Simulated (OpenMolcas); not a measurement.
**Ag⁵⁺: CASSCF terms and fine-structure levels**

Wanted: the level scheme of Ag⁵⁺ from active-space wave functions.

Program: OpenMolcas 26.06. Level of theory: state-averaged CASSCF, spin-orbit coupling by RASSI with atomic mean-field integrals. These are calculated values, not measurements, unless marked.

## Step 1: Starting point

| Property | Result |
| --- | --- |
| Species | Ag⁵⁺ (silver, Z = 47, 42 electrons) |
| Basis | ANO-RCC-MB [5s4p2d], 27 functions |
| Scalar Hamiltonian | DKH2, point nucleus |
| Inactive shells | 1s 2s 2p 3s 3p 3d 4s 4p |
| Active space | 6 electrons in 5 orbitals (4d) |
| Some configurations of this space | 4d⁶ |
| Orbitals | optimised for the ground-state spin in each parity, averaged over the low roots |

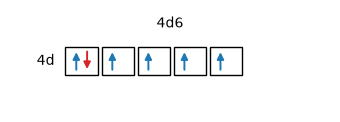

Outer shells as boxes.

Each step is its own input file, run in one work folder so that later steps find the files of earlier ones. Labels, J, g values, rates, χT and fits are worked out afterwards by a script from the matrices that RASSI stores.

## Step 2: GATEWAY and SEWARD: basis and integrals

Contents of a.inp:

```
&GATEWAY
Coord
1

Ag 0.0 0.0 0.0
Basis=ANO-RCC-MB
Group=XYZ
NoMove
AngMom=0.0 0.0 0.0
AMFI
&SEWARD
```

Started as:

```bash
$ OMP_NUM_THREADS=1 MOLCAS_MEM=2252 MOLCAS_PROJECT=a pymolcas a.inp > a.log
```

Standard output:

```text
Basis set label: AG.ANO-RCC...5S4P2D.

      Electronic valence basis set:
      ------------------
      Associated Effective Charge  47.000000 au
      Associated Actual Charge     47.000000 au
      Nuclear Model: Point charge

      Shell  nPrim  nBasis  Cartesian Spherical Contaminant
         s      21       5        X
         p      18       4        X
         d      13       2                 X
                  Relativistic Douglas-Kroll-Hess integrals:
                    - DKH order of Hamiltonian: 2
                    - DKH order of Properties : 0
                  Atomic mean-field integrals
```

## Step 3: CASSCF: quintets of even parity, 5 roots

Contents of a.inp:

```
&RASSCF
FileOrb=start.orb
Symmetry=1
Spin=5
nActEl=6 0 0
Inactive=9 9
Ras2=5 0
CIRoot=5 5 1
SDav=5
CIMx=300
Iter=120 100
PrWF=0.3
OrbListing=Nothing
MaxOrb=0
Atom
>>> COPY $Project.JobIph JOB001
```

Started as:

```bash
$ OMP_NUM_THREADS=1 MOLCAS_MEM=2252 MOLCAS_PROJECT=a pymolcas a.inp > a.log
```

start.orb holds the contracted functions of the basis, ordered by shell, or the orbitals of the step before.

Standard output:

```text
Wave function specifications:
      -----------------------------

      Number of closed shell electrons          36
      Number of electrons in active shells       6
      Max number of holes in RAS1 space          0
      Max nr of electrons in RAS3 space          0
      Number of inactive orbitals               18
      Number of active orbitals                  5
      Number of secondary orbitals               4
      Spin quantum number                      2.0
      State symmetry                             1
Orbital specifications:
      -----------------------

      Symmetry species                           1   2
                                                ag  au
      Frozen orbitals                            0   0
      Inactive orbitals                          9   9
      Active orbitals                            5   0
      RAS1 orbitals                              0   0
      RAS2 orbitals                              5   0
      RAS3 orbitals                              0   0
      Secondary orbitals                         1   3
      Deleted orbitals                           0   0
      Number of basis functions                 15  12
      Number of CSFs                             5
      Number of root(s) required                 5
      Iter CI   SX   CI       RASSCF       Energy    max ROT     max BLB   max BLB  Level Ln srch  Step   QN
          iter iter root      energy       change     param      element    value   shift minimum  type update
 Nr of preliminary CI iterations:   1
      Total energies have been shifted. Add                -5000.00 au
        1   1    1    0  -304.71741556    0.00E+00   0.00E+00    6  12 2  2.85E-09   0.00   0.00    SX    NO
        2   1    1    0  -304.71741556   -1.82E-12   0.00E+00    4  11 2  2.85E-09   0.00   0.00    SX    NO
        3   1    1    0  -304.71741556   -6.37E-12   0.00E+00    4  11 2  2.85E-09   0.00   0.00    SX    NO
        4   1    1    0  -304.71741556    1.82E-12   0.00E+00    6  12 2  2.85E-09   0.00   0.00    SX    NO
      Convergence after  4 iterations
        5   1    1    0  -304.71741556    6.37E-12   0.00E+00    6  12 2  2.85E-09   0.00   0.00    SX    NO
      Natural orbitals and occupation numbers for root  1
      sym 1:   2.000000   1.000000   1.000000   1.000000   1.000000
      Natural orbitals and occupation numbers for root  2
      sym 1:   1.000000   1.000000   1.000000   1.000000   2.000000
      Natural orbitals and occupation numbers for root  3
      sym 1:   1.000000   1.000000   1.000000   2.000000   1.000000
::    RASSCF root number  1 Total energy:  -5304.71741556
::    RASSCF root number  2 Total energy:  -5304.71741556
::    RASSCF root number  3 Total energy:  -5304.71741556
::    RASSCF root number  4 Total energy:  -5304.71741556
::    RASSCF root number  5 Total energy:  -5304.71741556
```

## Step 4: Reference wave functions, triplets of even parity, 45 roots

Contents of a.inp:

```
&RASSCF
FileOrb=start.orb
Symmetry=1
Spin=3
nActEl=6 0 0
Inactive=9 9
Ras2=5 0
CIRoot=45 45 1
SDav=45
CIMx=300
Iter=120 100
PrWF=0.3
OrbListing=Nothing
MaxOrb=0
Atom
CIOnly
>>> COPY $Project.JobIph JOB002
```

Standard output:

```text
Wave function specifications:
      -----------------------------

      Number of closed shell electrons          36
      Number of electrons in active shells       6
      Max number of holes in RAS1 space          0
      Max nr of electrons in RAS3 space          0
      Number of inactive orbitals               18
      Number of active orbitals                  5
      Number of secondary orbitals               4
      Spin quantum number                      1.0
      State symmetry                             1
Orbital specifications:
      -----------------------

      Symmetry species                           1   2
                                                ag  au
      Frozen orbitals                            0   0
      Inactive orbitals                          9   9
      Active orbitals                            5   0
      RAS1 orbitals                              0   0
      RAS2 orbitals                              5   0
      RAS3 orbitals                              0   0
      Secondary orbitals                         1   3
      Deleted orbitals                           0   0
      Number of basis functions                 15  12
      Number of CSFs                            45
      Number of root(s) required                45
      Iter CI   SX   CI       RASSCF       Energy    max ROT     max BLB   max BLB  Level Ln srch  Step   QN
          iter iter root      energy       change     param      element    value   shift minimum  type update
 Nr of preliminary CI iterations:   1
        1   1    0    0 -5304.58942048    0.00E+00   0.00E+00    6  13 1 -5.09E-03*  0.00   0.00    SX    NO
      Natural orbitals and occupation numbers for root  1
      sym 1:   0.902810   1.547600   1.141248   1.361432   1.046910
      Natural orbitals and occupation numbers for root  2
      sym 1:   1.130264   1.505611   1.415846   1.013994   0.934285
      Natural orbitals and occupation numbers for root  3
      sym 1:   0.912870   1.516967   1.021312   1.189914   1.358936
::    RASSCF root number  1 Total energy:  -5304.63325391
::    RASSCF root number  2 Total energy:  -5304.63325391
::    RASSCF root number  3 Total energy:  -5304.63325391
::    RASSCF root number  4 Total energy:  -5304.63325391
::    RASSCF root number  5 Total energy:  -5304.63325391
::    RASSCF root number  6 Total energy:  -5304.63325391
::    RASSCF root number  7 Total energy:  -5304.63325391
::    RASSCF root number  8 Total energy:  -5304.63325391
::    RASSCF root number  9 Total energy:  -5304.63325391
::    RASSCF root number 10 Total energy:  -5304.63325391
::    RASSCF root number 11 Total energy:  -5304.63325391
::    RASSCF root number 12 Total energy:  -5304.62285348
::    RASSCF root number 13 Total energy:  -5304.62285348
::    RASSCF root number 14 Total energy:  -5304.62285348
::    RASSCF root number 15 Total energy:  -5304.62063037
::    RASSCF root number 16 Total energy:  -5304.62063037
::    RASSCF root number 17 Total energy:  -5304.62063037
::    RASSCF root number 18 Total energy:  -5304.62063037
::    RASSCF root number 19 Total energy:  -5304.62063037
::    RASSCF root number 20 Total energy:  -5304.62063037
::    RASSCF root number 21 Total energy:  -5304.62063037
::    RASSCF root number 22 Total energy:  -5304.61196356
::    RASSCF root number 23 Total energy:  -5304.61196356
::    RASSCF root number 24 Total energy:  -5304.61196356
::    RASSCF root number 25 Total energy:  -5304.61196356
::    RASSCF root number 26 Total energy:  -5304.61196356
::    RASSCF root number 27 Total energy:  -5304.61196356
::    RASSCF root number 28 Total energy:  -5304.61196356
::    RASSCF root number 29 Total energy:  -5304.61196356
::    RASSCF root number 30 Total energy:  -5304.61196356
```

CIOnly: the orbitals of an earlier block are kept, and only the CI is solved.

## Step 5: CASSCF: singlets of even parity, 50 roots

Contents of a.inp:

```
&RASSCF
FileOrb=start.orb
Symmetry=1
Spin=1
nActEl=6 0 0
Inactive=9 9
Ras2=5 0
CIRoot=50 50 1
SDav=50
CIMx=300
Iter=120 100
PrWF=0.3
OrbListing=Nothing
MaxOrb=0
Atom
CIOnly
>>> COPY $Project.JobIph JOB003
```

Started as:

```bash
$ OMP_NUM_THREADS=1 MOLCAS_MEM=2252 MOLCAS_PROJECT=a pymolcas a.inp > a.log
```

Standard output:

```text
Wave function specifications:
      -----------------------------

      Number of closed shell electrons          36
      Number of electrons in active shells       6
      Max number of holes in RAS1 space          0
      Max nr of electrons in RAS3 space          0
      Number of inactive orbitals               18
      Number of active orbitals                  5
      Number of secondary orbitals               4
      Spin quantum number                      0.0
      State symmetry                             1
Orbital specifications:
      -----------------------

      Symmetry species                           1   2
                                                ag  au
      Frozen orbitals                            0   0
      Inactive orbitals                          9   9
      Active orbitals                            5   0
      RAS1 orbitals                              0   0
      RAS2 orbitals                              5   0
      RAS3 orbitals                              0   0
      Secondary orbitals                         1   3
      Deleted orbitals                           0   0
      Number of basis functions                 15  12
      Number of CSFs                            50
      Number of root(s) required                50
      Iter CI   SX   CI       RASSCF       Energy    max ROT     max BLB   max BLB  Level Ln srch  Step   QN
          iter iter root      energy       change     param      element    value   shift minimum  type update
 Nr of preliminary CI iterations:   1
        1   1    0    0 -5304.52542294    0.00E+00   0.00E+00    6  13 1 -7.64E-03*  0.00   0.00    SX    NO
      Natural orbitals and occupation numbers for root  1
      sym 1:   1.668781   1.382400   1.014824   1.117250   0.816746
      Natural orbitals and occupation numbers for root  2
      sym 1:   0.977708   1.664573   1.142557   1.335453   0.879710
      Natural orbitals and occupation numbers for root  3
      sym 1:   0.810575   1.059160   1.770778   1.324485   1.035003
::    RASSCF root number  1 Total energy:  -5304.59117308
::    RASSCF root number  2 Total energy:  -5304.59117308
::    RASSCF root number  3 Total energy:  -5304.59117308
::    RASSCF root number  4 Total energy:  -5304.59117308
::    RASSCF root number  5 Total energy:  -5304.59117308
::    RASSCF root number  6 Total energy:  -5304.59117308
::    RASSCF root number  7 Total energy:  -5304.59117308
::    RASSCF root number  8 Total energy:  -5304.59117308
::    RASSCF root number  9 Total energy:  -5304.59117308
::    RASSCF root number 10 Total energy:  -5304.59117308
::    RASSCF root number 11 Total energy:  -5304.59117308
::    RASSCF root number 12 Total energy:  -5304.59117308
::    RASSCF root number 13 Total energy:  -5304.59117308
::    RASSCF root number 14 Total energy:  -5304.58365623
::    RASSCF root number 15 Total energy:  -5304.58365623
::    RASSCF root number 16 Total energy:  -5304.58365623
::    RASSCF root number 17 Total energy:  -5304.58365623
::    RASSCF root number 18 Total energy:  -5304.58365623
::    RASSCF root number 19 Total energy:  -5304.58365623
::    RASSCF root number 20 Total energy:  -5304.58365623
::    RASSCF root number 21 Total energy:  -5304.58365623
::    RASSCF root number 22 Total energy:  -5304.58365623
::    RASSCF root number 23 Total energy:  -5304.56178052
::    RASSCF root number 24 Total energy:  -5304.55209229
::    RASSCF root number 25 Total energy:  -5304.55209229
::    RASSCF root number 26 Total energy:  -5304.55209229
::    RASSCF root number 27 Total energy:  -5304.55209229
::    RASSCF root number 28 Total energy:  -5304.55209229
::    RASSCF root number 29 Total energy:  -5304.52730204
::    RASSCF root number 30 Total energy:  -5304.52730204
```

CIOnly: the orbitals of an earlier block are kept, and only the CI is solved.

[end of part 1 of 2]

Time and hardware: the OpenMolcas run behind this needed 26 s of wall time on one thread of Intel Xeon Platinum 8259CL (Skylake/Cascade Lake). The host was shared with other jobs, which can slow a run.
